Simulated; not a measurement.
# ClGeH₆N₃: a few steps of dynamics

What does ClGeH₆N₃ do in its first 15 fs with a Nosé-Hoover thermostat, with the temperature set to 1500 K?

Program: an electronic-structure code, Gaussian basis. Level of theory: BLYP/6-31G* with D4 dispersion. These are calculated values, not measurements.

### 1 The geometry

The structure was relaxed beforehand with PBE0-D4 in a triple-zeta def2 set.

SMILES `[NH2][Ge]([NH2])([NH2])[Cl]`, 11 atoms, charge 0, spin multiplicity 1.

Atoms are counted from 1 here; the program's logs count them from 0.

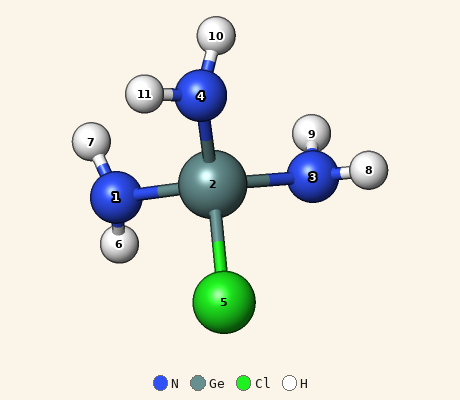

The geometry (nitrogen blue, germanium teal, chlorine green, hydrogen white); atoms are numbered from 1 in the order of the file.

### 2 The run

Contents of in.yaml:

```yaml
crystal:
  periodic: [false, false, false]
  atoms:
    - {symbol: N, position_ang: [-1.443736, 0.864688, -0.455171]}
    - {symbol: Ge, position_ang: [0.219896, 0.348760, 0.066227]}
    - {symbol: N, position_ang: [0.212390, -0.539219, 1.654082]}
    - {symbol: N, position_ang: [1.095486, -0.561280, -1.242248]}
    - {symbol: Cl, position_ang: [1.333561, 2.153807, 0.407713]}
    - {symbol: H, position_ang: [-2.001323, 1.342997, 0.237067]}
    - {symbol: H, position_ang: [-1.989452, 0.158771, -0.926201]}
    - {symbol: H, position_ang: [1.112731, -0.837177, 2.000258]}
    - {symbol: H, position_ang: [-0.461427, -1.286533, 1.731364]}
    - {symbol: H, position_ang: [0.906100, -1.551023, -1.288399]}
    - {symbol: H, position_ang: [1.080976, -0.150688, -2.164093]}
basis:
  gaussian: {orbitals: "6-31G*"}
hamiltonian: {xc: {name: BLYP}, dispersion: d4}
md: {timestep: 0.5 fs, n_steps: 30, ensemble: nvt_nose_hoover, temperature: 1500, initial_velocities: maxwell_boltzmann, seed: 588}
```

Started as:

```sh
$ dft run in.yaml --threads 4 --pin off --events-out ev --progress --plain --max-ram 11315MiB
```

Log:

```text
Functional definition: BLYP
  name "BLYP"
  cite "Becke, Phys. Rev. A 38, 3098 (1988) doi:10.1103/PhysRevA.38.3098"
  cite "Lee, Yang & Parr, Phys. Rev. B 37, 785 (1988) doi:10.1103/PhysRevB.37.785"
  parameter beta = 0.0042
  parameter a = 0.04918
  parameter b = 0.132
  parameter c = 0.2533
  parameter d = 0.349
  exchange = b88_x(beta = beta)
  correlation = lyp_c(a = a, b = b, c = c, d = d)
1398 factors; their error is unknown
mean field evaluation 1: about -73579.5469 eV, gradient 1.1e2 eV
mean field evaluation 2: about -73516.3538 eV, gradient 1.9e2 eV
mean field evaluation 4: about -73601.7071 eV, gradient 1.2e1 eV
mean field evaluation 8: about -73602.1126 eV, gradient 2.6e-1 eV
mean field evaluation 16: about -73602.0702 eV, gradient 2.0e-3 eV
mean field -73602.07023844 eV, -2704.8261919876 hartree, gradient 5.6e-5 eV, S^2 0.000000; 0 other end points of the search recorded, 0 dependent functions left out
the calculation of the forces begins
reference -73602.07057396 eV, -2704.8262043178 hartree; 38, 38 occupied and 73, 73 virtual orbitals, 1398 factors
md step     0: t =     0.00 fs  T =  1500.0 K  F+E_penalty+E_count = -73602.65715183 eV  E_kin = 1.745010 eV  conserved = -73600.91214184 eV  (29 SCF iters)
these checks for a lower state are left out or cut short: starts, cluster_reference, orbital_swaps, neighbouring_geometries, increment
1398 factors; their error is unknown
mean field -73601.93059486 eV, -2704.8210601805 hartree, gradient 9.6e-6 eV, S^2 0.000000; 0 other end points of the search recorded, 0 dependent functions left out
the calculation of the forces begins
reference -73601.93093008 eV, -2704.8210724999 hartree; 38, 38 occupied and 73, 73 virtual orbitals, 1398 factors
md step     1: t =     0.50 fs  T =  1384.1 K  F+E_penalty+E_count = -73602.51927308 eV  E_kin = 1.610152 eV  conserved = -73600.90912148 eV  (31 SCF iters, 3 dispersion substeps)
these checks for a lower state are left out or cut short: starts, cluster_reference, orbital_swaps, neighbouring_geometries, increment
1398 factors; their error is unknown
mean field evaluation 32: about -73601.6500 eV, gradient 1.5e-3 eV
mean field -73601.65002952 eV, -2704.8107495946 hartree, gradient 1.0e-5 eV, S^2 0.000000; 0 other end points of the search recorded, 0 dependent functions left out
the calculation of the forces begins
reference -73601.65036459 eV, -2704.8107619082 hartree; 38, 38 occupied and 73, 73 virtual orbitals, 1398 factors
md step     2: t =     1.00 fs  T =  1152.0 K  F+E_penalty+E_count = -73602.24025651 eV  E_kin = 1.340119 eV  conserved = -73600.90014514 eV  (31 SCF iters, 3 dispersion substeps)
[... from here on, the SCF cycles and remarks between the steps are left out ...]
md step     3: t =     1.50 fs  T =   920.8 K  F+E_penalty+E_count = -73601.96121367 eV  E_kin = 1.071152 eV  conserved = -73600.89008905 eV  (31 SCF iters, 3 dispersion substeps)
md step     4: t =     2.00 fs  T =   813.6 K  F+E_penalty+E_count = -73601.83345047 eV  E_kin = 0.946505 eV  conserved = -73600.88700779 eV  (31 SCF iters, 3 dispersion substeps)
md step     5: t =     2.50 fs  T =   868.4 K  F+E_penalty+E_count = -73601.90334570 eV  E_kin = 1.010254 eV  conserved = -73600.89320978 eV  (31 SCF iters, 3 dispersion substeps)
md step     6: t =     3.00 fs  T =  1012.9 K  F+E_penalty+E_count = -73602.08021570 eV  E_kin = 1.178325 eV  conserved = -73600.90209491 eV  (31 SCF iters, 3 dispersion substeps)
md step     7: t =     3.50 fs  T =  1135.5 K  F+E_penalty+E_count = -73602.22744511 eV  E_kin = 1.320981 eV  conserved = -73600.90678716 eV  (31 SCF iters, 3 dispersion substeps)
md step     8: t =     4.00 fs  T =  1167.3 K  F+E_penalty+E_count = -73602.26375134 eV  E_kin = 1.357946 eV  conserved = -73600.90627166 eV  (31 SCF iters, 3 dispersion substeps)
md step     9: t =     4.50 fs  T =  1102.8 K  F+E_penalty+E_count = -73602.18547684 eV  E_kin = 1.282959 eV  conserved = -73600.90313997 eV  (31 SCF iters, 3 dispersion substeps)
md step    10: t =     5.00 fs  T =   974.7 K  F+E_penalty+E_count = -73602.03306235 eV  E_kin = 1.133960 eV  conserved = -73600.89988416 eV  (31 SCF iters, 3 dispersion substeps)
md step    11: t =     5.50 fs  T =   823.0 K  F+E_penalty+E_count = -73601.85410755 eV  E_kin = 0.957480 eV  conserved = -73600.89756522 eV  (31 SCF iters, 3 dispersion substeps)
md step    12: t =     6.00 fs  T =   679.9 K  F+E_penalty+E_count = -73601.68582943 eV  E_kin = 0.790912 eV  conserved = -73600.89600505 eV  (30 SCF iters, 3 dispersion substeps)
md step    13: t =     6.50 fs  T =   569.8 K  F+E_penalty+E_count = -73601.55604245 eV  E_kin = 0.662845 eV  conserved = -73600.89443041 eV  (31 SCF iters, 3 dispersion substeps)
md step    14: t =     7.00 fs  T =   517.3 K  F+E_penalty+E_count = -73601.49284103 eV  E_kin = 0.601740 eV  conserved = -73600.89247935 eV  (31 SCF iters, 3 dispersion substeps)
md step    15: t =     7.50 fs  T =   548.4 K  F+E_penalty+E_count = -73601.52772214 eV  E_kin = 0.638025 eV  conserved = -73600.89123773 eV  (32 SCF iters, 3 dispersion substeps)
md step    16: t =     8.00 fs  T =   676.8 K  F+E_penalty+E_count = -73601.67836095 eV  E_kin = 0.787296 eV  conserved = -73600.89281650 eV  (32 SCF iters, 3 dispersion substeps)
md step    17: t =     8.50 fs  T =   879.3 K  F+E_penalty+E_count = -73601.91888710 eV  E_kin = 1.022941 eV  conserved = -73600.89798872 eV  (31 SCF iters, 3 dispersion substeps)
md step    18: t =     9.00 fs  T =  1090.0 K  F+E_penalty+E_count = -73602.17043018 eV  E_kin = 1.268035 eV  conserved = -73600.90483079 eV  (30 SCF iters, 3 dispersion substeps)
md step    19: t =     9.50 fs  T =  1223.4 K  F+E_penalty+E_count = -73602.33040306 eV  E_kin = 1.423210 eV  conserved = -73600.91010813 eV  (30 SCF iters, 3 dispersion substeps)
md step    20: t =    10.00 fs  T =  1216.2 K  F+E_penalty+E_count = -73602.32235179 eV  E_kin = 1.414908 eV  conserved = -73600.91087948 eV  (30 SCF iters, 3 dispersion substeps)
md step    21: t =    10.50 fs  T =  1065.8 K  F+E_penalty+E_count = -73602.14147225 eV  E_kin = 1.239866 eV  conserved = -73600.90554149 eV  (30 SCF iters, 3 dispersion substeps)
md step    22: t =    11.00 fs  T =   845.8 K  F+E_penalty+E_count = -73601.87563644 eV  E_kin = 0.983946 eV  conserved = -73600.89606017 eV  (30 SCF iters, 3 dispersion substeps)
md step    23: t =    11.50 fs  T =   676.0 K  F+E_penalty+E_count = -73601.67061980 eV  E_kin = 0.786458 eV  conserved = -73600.88889773 eV  (30 SCF iters, 3 dispersion substeps)
md step    24: t =    12.00 fs  T =   644.2 K  F+E_penalty+E_count = -73601.63402963 eV  E_kin = 0.749442 eV  conserved = -73600.88966170 eV  (30 SCF iters, 3 dispersion substeps)
md step    25: t =    12.50 fs  T =   743.1 K  F+E_penalty+E_count = -73601.75560364 eV  E_kin = 0.864441 eV  conserved = -73600.89661485 eV  (31 SCF iters, 3 dispersion substeps)
md step    26: t =    13.00 fs  T =   888.0 K  F+E_penalty+E_count = -73601.93034129 eV  E_kin = 1.032990 eV  conserved = -73600.90327362 eV  (31 SCF iters, 3 dispersion substeps)
md step    27: t =    13.50 fs  T =   989.9 K  F+E_penalty+E_count = -73602.05080575 eV  E_kin = 1.151620 eV  conserved = -73600.90567042 eV  (30 SCF iters, 3 dispersion substeps)
md step    28: t =    14.00 fs  T =  1007.6 K  F+E_penalty+E_count = -73602.06930791 eV  E_kin = 1.172149 eV  conserved = -73600.90426231 eV  (31 SCF iters, 3 dispersion substeps)
md step    29: t =    14.50 fs  T =   948.6 K  F+E_penalty+E_count = -73601.99705500 eV  E_kin = 1.103506 eV  conserved = -73600.90127838 eV  (31 SCF iters, 3 dispersion substeps)
these checks for a lower state are left out or cut short: starts, cluster_reference, orbital_swaps, neighbouring_geometries, increment
1398 factors; their error is unknown
mean field -73601.30337139 eV, -2704.7980101434 hartree, gradient 1.6e-5 eV, S^2 0.000000; 0 other end points of the search recorded, 0 dependent functions left out
the calculation of the forces begins
reference -73601.30370943 eV, -2704.7980225660 hartree; 38, 38 occupied and 73, 73 virtual orbitals, 1398 factors
1398 factors; their error is unknown
mean field evaluation 256: about -73509.4075 eV, gradient 1.9e2 eV
mean field -73601.30337139 eV, -2704.7980101434 hartree, gradient 2.8e-5 eV, S^2 0.000000; 1 other end points of the search recorded, 0 dependent functions left out
the calculation of the forces begins
reference -73601.30370943 eV, -2704.7980225660 hartree; 38, 38 occupied and 73, 73 virtual orbitals, 1398 factors
md step    30: t =    15.00 fs  T =   845.3 K  F+E_penalty+E_count = -73601.87352832 eV  E_kin = 0.983388 eV  conserved = -73600.89846274 eV  (31 SCF iters, 3 dispersion substeps)
Total energy: -73601.87386636 eV, -2704.8189754468 hartree
Atom 0 at    -1.497390     0.802354    -0.500759 Å, force    -3.351393     0.296820    -0.835335 eV/Å
Atom 1 at     0.175272     0.341837     0.062676 Å, force    -0.045282    -0.236348    -0.016212 eV/Å
Atom 2 at     0.219625    -0.488240     1.735603 Å, force     2.069149    -2.094380    -0.021584 eV/Å
Atom 3 at     1.184164    -0.486601    -1.252231 Å, force    -1.064017    -2.521904    -3.040080 eV/Å
Atom 4 at     1.401561     2.131607     0.423260 Å, force    -0.221053     0.342048    -0.014149 eV/Å
Atom 5 at    -1.975410     1.504420     0.098961 Å, force     0.591102    -0.261097    -0.128573 eV/Å
Atom 6 at    -2.357467     0.298493    -0.993323 Å, force     2.823204     0.559168     1.078053 eV/Å
Atom 7 at     1.264466    -0.417171     2.033124 Å, force    -1.654914     0.222437    -0.259295 eV/Å
Atom 8 at     0.221501    -1.533065     1.429131 Å, force    -0.416420     1.368909     0.720004 eV/Å
Atom 9 at     0.991050    -1.558826    -1.433866 Å, force     0.467491     1.751843     1.346394 eV/Å
Atom 10 at     0.740104    -0.217847    -2.195525 Å, force     0.802132     0.572504     1.170776 eV/Å
Dipole moment:    -0.519019    -0.674536    -0.306878 e Å
```

Wall time 39 s (4 threads of Intel Xeon Platinum 8375C at 2.90GHz, shared host).

### 3 The trajectory

One row in 2; energies are counted from the first frame:

| time (fs) | T (K) | potential (meV) | conserved (meV) | N4–H10 (Å) |
| --- | --- | --- | --- | --- |
| 0.0 | 1500 | 0.0 | 0.00 | 1.009 |
| 1.0 | 1152 | 416.9 | 12.00 | 0.944 |
| 2.0 | 814 | 823.7 | 25.13 | 0.920 |
| 3.0 | 1013 | 576.9 | 10.05 | 0.954 |
| 4.0 | 1167 | 393.4 | 5.87 | 1.023 |
| 5.0 | 975 | 624.1 | 12.26 | 1.091 |
| 6.0 | 680 | 971.3 | 16.14 | 1.137 |
| 7.0 | 517 | 1164.3 | 19.66 | 1.150 |
| 8.0 | 677 | 978.8 | 19.33 | 1.128 |
| 9.0 | 1090 | 486.7 | 7.31 | 1.076 |
| 10.0 | 1216 | 334.8 | 1.26 | 1.008 |
| 11.0 | 846 | 781.5 | 16.08 | 0.948 |
| 12.0 | 644 | 1023.1 | 22.48 | 0.931 |
| 13.0 | 888 | 726.8 | 8.87 | 0.967 |
| 14.0 | 1008 | 587.8 | 7.88 | 1.036 |
| 15.0 | 845 | 783.6 | 13.68 | 1.105 |

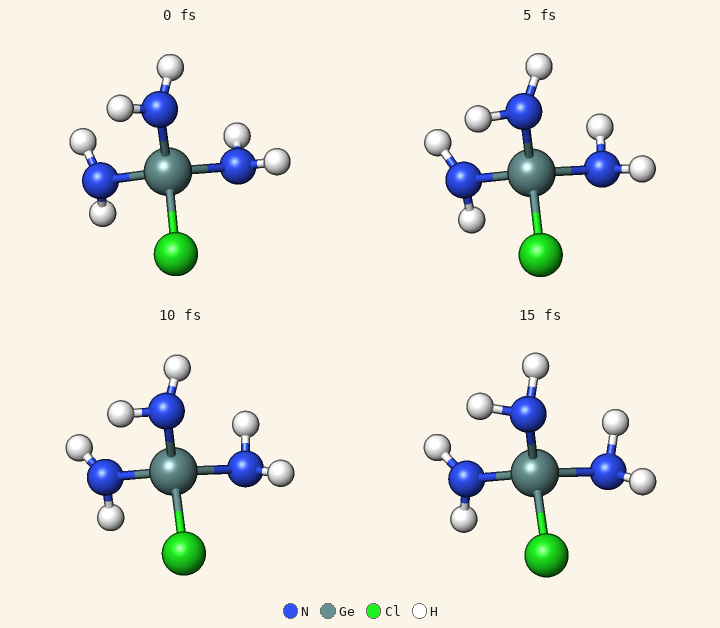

Four frames; sticks are those of the first frame.

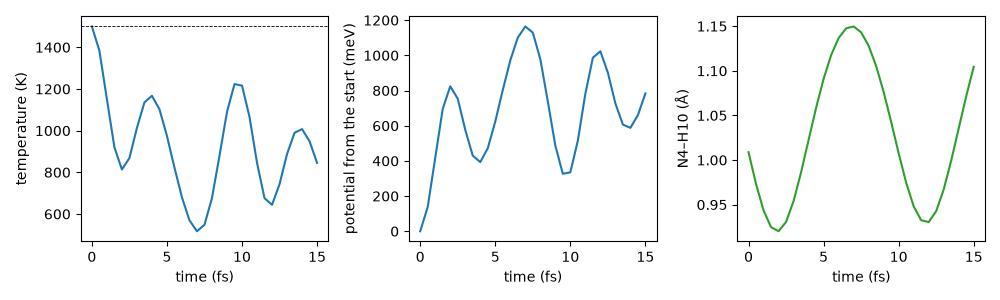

Temperature (the set value dashed), potential energy and the bond that swings most.

Positions (Å) and forces (eV/Å) at 15.0 fs:

```xyz
11

N    -1.497    0.802   -0.501   -3.351    0.297   -0.835
Ge    0.175    0.342    0.063   -0.045   -0.236   -0.016
N     0.220   -0.488    1.736    2.069   -2.094   -0.022
N     1.184   -0.487   -1.252   -1.064   -2.522   -3.040
Cl    1.402    2.132    0.423   -0.221    0.342   -0.014
H    -1.975    1.504    0.099    0.591   -0.261   -0.129
H    -2.357    0.298   -0.993    2.823    0.559    1.078
H     1.264   -0.417    2.033   -1.655    0.222   -0.259
H     0.222   -1.533    1.429   -0.416    1.369    0.720
H     0.991   -1.559   -1.434    0.467    1.752    1.346
H     0.740   -0.218   -2.196    0.802    0.573    1.171
```

### 4 What came out

| quantity | value |
| --- | --- |
| length | 30 steps of 0.5 fs |
| temperature, first and last frame | 1500, 845 K |
| temperature, second half | mean 893 K, from 548 to 1223 K |
| swing of the potential | 1164 meV |
| largest change of the conserved energy | 25.13 meV |
| range of N4–H10 | 0.920 to 1.150 Å |

In words: From 1500 K at the start the temperature swings between 517 and 1500 K: with 11 atoms it has no steady value yet; energy flows between kinetic and potential parts, and any thermostat adds or takes heat. The conserved energy moves by 25.13 meV, 2.2 % of the potential's swing, so the step is short enough for this stretch. N4–H10 swings most, by 0.23 Å; no bond breaks. A run of 15 fs gives no averages.
